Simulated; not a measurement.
**Sn: stress in a strained cell**

Aim: deform Sn (equal xx and yy strain of +3 %) and compute stress, forces and field gradients with LAPW, PAW and all-electron datasets made for the crystal.

Program: an electronic-structure code. Level of theory: DFT PBE, scalar-relativistic. These are calculated values, not measurements.

### Step 1. Starting point

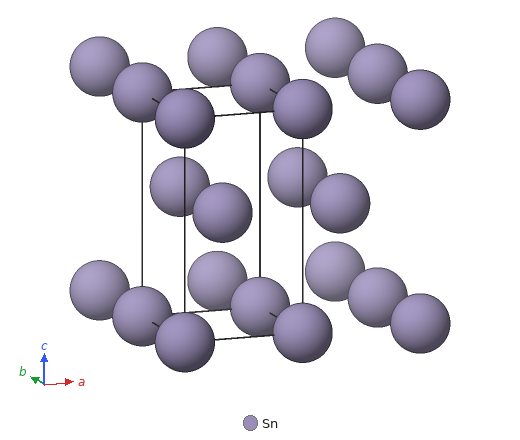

Start, viewed slightly off an axis; tin purple. 2×2×1 cells are drawn. Atoms on the faces are drawn again on the opposite ones. The cell drawn here is the conventional one.

As a file:

```
CELL_PARAMETERS angstrom
-1.59075 1.59075 2.91565
1.59075 -1.59075 2.91565
1.59075 1.59075 -2.91565
ATOMIC_POSITIONS crystal
Sn 0.00000 0.00000 0.00000
```

### Step 2. The deformed structure

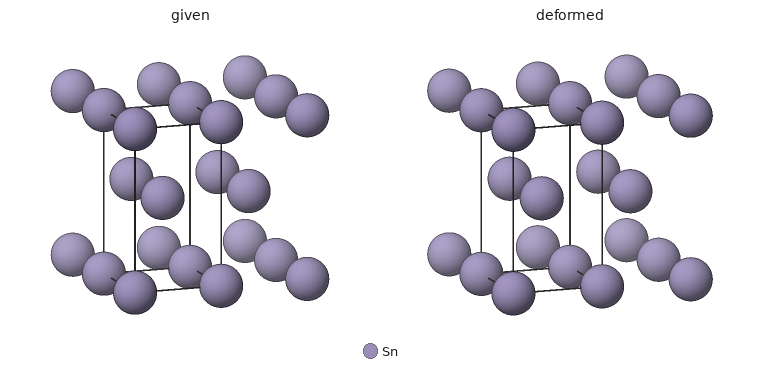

Given and deformed, at one scale.

Space group I4/mmm before, I4/mmm after.

### Step 3. Full-potential LAPW

Input file input.yaml:

```yaml
crystal:
  lattice:
    - [-1.6384725, 1.6384725, 2.91565]
    - [1.6384725, -1.6384725, 2.91565]
    - [1.6384725, 1.6384725, -2.91565]
  atoms:
    - { symbol: Sn, position: [0.0, 0.0, 0.0] }
kpoints:
  mp_grid: { grid: [18, 18, 18] }
  band_path:
    path:
      - [0.0, 0.0, 0.0]
      - [0.0, 0.0, 0.5]
      - [0.25, 0.25, 0.25]
      - [0.0, 0.5, 0.0]
      - [0.0, 0.0, 0.0]
      - [0.5, 0.5, -0.5]
      - [0.3289491654, 0.6710508346, -0.3289491654]
      - [-0.3289491654, 0.3289491654, 0.3289491654]
      - [0.0, 0.0, 0.0]
    npoints: 5
scf:
  occupations: { method: fermi_dirac, width: 0.03 }
hamiltonian:
  xc: pbe
  pseudopotentials: { kind: all_electron, lapw: { basis_error: 0.001 } }
output:
  forces: true
  stress: true
  eigenvalues: true
```

Command:

```
> dft run input.yaml --threads 1 --pin off --max-ram 3072MiB --backend cpu --events-out ev --progress --plain --runs-dir out
```

The program printed, cut to the lines that bear on the results:

```text
LAPW: plane waves up to 6.711 Å⁻¹, error target 1.0e-3 eV per atom; small_component_spin mean_spin; Sn in spheres of 1.638 Å, 22 of its electrons in bands, Dirac shells []
[...]
Pseudopotentials: kind: all_electron
Pseudopotential: Sn, LAPW, valence charge 22, Koelling and Harmon's equation, gaussian nucleus
Functional definition: PBE
[...]
Crystal: 1 atoms, lattice volume = 31.309 Å³
Basis set: ecut = 171.59189784290632 eV, 155 PW (Γ), FFT grids on a1+a3, a2+a3, a3, exchange–correlation at level 2
Bands: 15, of which v1, the nominal top of the filled ones, is band 11 counted from 1 (10 counted from 0)
Symmetry: 16 space group operations
Space group: I4/mmm (ITA 139), of the structure as read, at distance tolerance 3.2e-5 Å
k-points: 480 of 5832
[...]
SCF iter   1: F=—  HF=-168089.318105 eV  |F-HF|=—  |Δ(HF+E_count)|=         —  Δρ=6.14e-3  dr2=1.08e-2  ethr=4.88e-5  ⟨swp⟩=3.3  Hψ=50910  notcnv=0
[...]
SCF iter   8: F=-168089.307684 eV  HF=-168089.307684 eV  |F-HF|=5.70e-9  |Δ(HF+E_count)|=   1.58e-8  Δρ=4.67e-6  dr2=7.26e-9  ethr=5.07e-10  ⟨swp⟩=2.0  Hψ=20679  notcnv=0
[...]
NSCF: frozen V_eff on 41 k-points
SCF converged after 8 iterations
Free energy (F): -168089.307684 eV
[...]
E sigma→0 (E₀):  -168089.306694 eV
Entropy (-TS):   -0.001981 eV (-1.981 meV/atom)
Fermi energy:    11.486500 eV
[...]
--- Forces (eV/Å), atoms counted from 1 ---
  atom   1  Sn     0.00000000     0.00000000     0.00000000
[...]
--- Stress (GPa, compression-positive) ---
       -3.264144      -0.000000       0.000000
       -0.000000      -3.264144       0.000000
        0.000000       0.000000      -4.717472
  P = ⅓ Tr σ = -3.7486 GPa (-37.486 kbar)
--- Band table (eV; the first three rows and the last of 480) ---
  k-point 0: bands = ["-118.0218", "-73.8205", "-73.7936", "-73.7936", "-10.1305", "-10.0693", "-10.0116", "-10.0116", "-9.9420", "1.2774", "17.1821", "18.2340", "18.2340", "22.0997", "22.2715"]
[...]
```

Wall time 27 s (1 thread of Arm Neoverse V2, shared host); peak memory 0.5 GiB.

Result: pressure -3.75 GPa; no gap.

### Step 4. PAW on the default files

Input file input.yaml:

```yaml
crystal:
  lattice:
    - [-1.6384725, 1.6384725, 2.91565]
    - [1.6384725, -1.6384725, 2.91565]
    - [1.6384725, 1.6384725, -2.91565]
  atoms:
    - { symbol: Sn, position: [0.0, 0.0, 0.0] }
kpoints:
  mp_grid: { grid: [18, 18, 18] }
scf:
  occupations: { method: fermi_dirac, width: 0.03 }
hamiltonian:
  xc: pbe
  pseudopotentials: { kind: paw }
output:
  forces: true
  stress: true
  eigenvalues: true
  efg: { contact_densities: true }
```

Command:

```
> dft run input.yaml --threads 1 --pin off --max-ram 3072MiB --backend cpu --events-out ev --progress --plain --runs-dir out
```

The program printed, cut to the lines that bear on the results:

```text
Sn: output.efg is read without spin–orbit coupling, which moves field gradients at and beside such atoms by some per cent and up to a factor of two; PAW files take it under magnetization.noncollinear and magnetization.spin_orbit
[...]
Pseudopotentials: kind: paw
Pseudopotential: Sn, paw, valence charge 14, recommended cutoff 420 eV (normal)
Functional definition: PBE
[...]
Crystal: 1 atoms, lattice volume = 31.309 Å³
Basis set: ecut = 420 eV, 605 PW (Γ), exchange–correlation on 50×50×50 points (8 copies of the dense FFT grid, shifted against one another)
Bands: 11, of which v1, the nominal top of the filled ones, is band 7 counted from 1 (6 counted from 0)
Symmetry: 16 space group operations
Space group: I4/mmm (ITA 139), of the structure as read, at distance tolerance 3.2e-5 Å
k-points: 480 of 5832
[...]
SCF converged after 6 iterations
Free energy (F): -6024.084975 eV
[...]
E sigma→0 (E₀):  -6024.083985 eV
Entropy (-TS):   -0.001979 eV (-1.979 meV/atom)
Fermi energy:    8.938525 eV
[...]
--- Forces (eV/Å), atoms counted from 1 ---
  atom   1  Sn     0.00000000     0.00000000     0.00000000
[...]
--- Stress (GPa, compression-positive) ---
       -3.262512       0.000000       0.000000
        0.000000      -3.262512      -0.000000
        0.000000       0.000000      -4.720799
  P = ⅓ Tr σ = -3.7486 GPa (-37.486 kbar)
--- PAW observables at the nuclei: V_zz in 10²¹ V/m², potentials from the cell's mean, atoms counted from 1 ---
  atom   1  Sn V_zz =    +6.926425   η = 0.0000   by run symmetry: allowed
            electrostatic potential = -8172.188047 V   contact ρ = 1236441.544178 e/Å³
--- Band table (eV; the first three rows and the last of 480) ---
  k-point 0: bands = ["-12.6764", "-12.6182", "-12.5596", "-12.5596", "-12.4878", "-1.2708", "14.6335", "15.6870", "15.6870", "19.5529", "19.7239"]
[...]
```

It took 9.2 s on 1 thread of Arm Neoverse V2, shared host; peak memory 0.45 GiB.

Result: pressure -3.75 GPa; no gap; Vzz Sn 6.93 (η = 0.00) (10²¹ V/m²).

### Step 5. All-electron PAW on datasets made for the crystal

Edit input.yaml of step 4 so:

```diff
@@ -13,3 +13,3 @@
   xc: pbe
-  pseudopotentials: { kind: paw }
+  pseudopotentials: { kind: all_electron, datasets: crystal }
 output:
```

Command:

```
> dft run input.yaml --threads 1 --pin off --max-ram 3072MiB --backend cpu --events-out ev --progress --plain --runs-dir out
```

The program printed, cut to the lines that bear on the results:

```text
[...]
Sn: output.efg is read without spin–orbit coupling, which moves field gradients at and beside such atoms by some per cent and up to a factor of two; PAW files take it under magnetization.noncollinear and magnetization.spin_orbit
[...]
Pseudopotentials: kind: all_electron
Pseudopotential: Sn, paw, valence charge 14, recommended cutoff 240 eV (normal), Koelling and Harmon's equation, gaussian nucleus
Functional definition: PBE
[...]
Crystal: 1 atoms, lattice volume = 31.309 Å³
Basis set: ecut = 240 eV, 263 PW (Γ), exchange–correlation on 40×40×40 points (8 copies of the dense FFT grid, shifted against one another)
Bands: 11, of which v1, the nominal top of the filled ones, is band 7 counted from 1 (6 counted from 0)
Symmetry: 16 space group operations
Space group: I4/mmm (ITA 139), of the structure as read, at distance tolerance 3.2e-5 Å
k-points: 480 of 5832
[...]
In the spheres:  the bands' charges fall short by 1.4e-6 e at most (sound up to 1e-3)
Fermi energy:    11.486515 eV
[...]
  The terms above E_closure are by the made datasets' own strengths, without shells solved beside the bands.
--- Forces (eV/Å), atoms counted from 1 ---
  atom   1  Sn     0.00000000     0.00000000     0.00000000
[...]
--- Stress (GPa, compression-positive) ---
       -3.265458       0.000000       0.000000
        0.000000      -3.265458       0.000000
        0.000000      -0.000000      -4.719137
  P = ⅓ Tr σ = -3.7500 GPa (-37.500 kbar)
--- PAW observables at the nuclei: V_zz in 10²¹ V/m², potentials from the cell's mean, atoms counted from 1 ---
  atom   1  Sn V_zz =    +7.048057   η = 0.0000   by run symmetry: allowed
            electrostatic potential = -8172.166485 V   contact ρ = 1236353.667909 e/Å³
--- Band table (eV; the first three rows and the last of 480) ---
  k-point 0: bands = ["-10.1310", "-10.0688", "-10.0113", "-10.0113", "-9.9425", "1.2774", "17.1823", "18.2339", "18.2339", "22.0996"]
[...]
```

Run time: 19 s. Hardware: 1 thread of Arm Neoverse V2, shared host; peak memory 0.55 GiB.

In short: pressure -3.75 GPa; no gap; Vzz Sn 7.05 (η = 0.00) (10²¹ V/m²).

### Step 6. Stress and forces compared

Stress (GPa, compression positive):

```tsv
method	xx	yy	zz	yz	xz	xy
LAPW	-3.26	-3.26	-4.72	0.00	0.00	0.00
PAW	-3.26	-3.26	-4.72	0.00	0.00	0.00
crystal datasets	-3.27	-3.27	-4.72	0.00	0.00	0.00
```

| method | pressure (GPa) | Vzz Sn (10²¹ V/m²) | SCF cycles, all passes |
| --- | --- | --- | --- |
| LAPW | -3.75 | – | 8 |
| PAW | -3.75 | 6.93 | 6 |
| crystal datasets | -3.75 | 7.05 | 8 |

### Step 7. Outcome

| quantity | value |
| --- | --- |
| pressure | LAPW -3.75, PAW -3.75, crystal datasets -3.75 GPa |
| largest shear or deviatoric stress (LAPW) | 0.97 GPa |

In words: The largest part of the stress beyond the pressure is 0.97 GPa in size, in the zz component. No run of the undeformed cell stands beside it, so the pressure holds what the given cell had before the change. PAW: stress within 0.01 GPa of LAPW. Crystal datasets: stress within 0.01 GPa of LAPW.
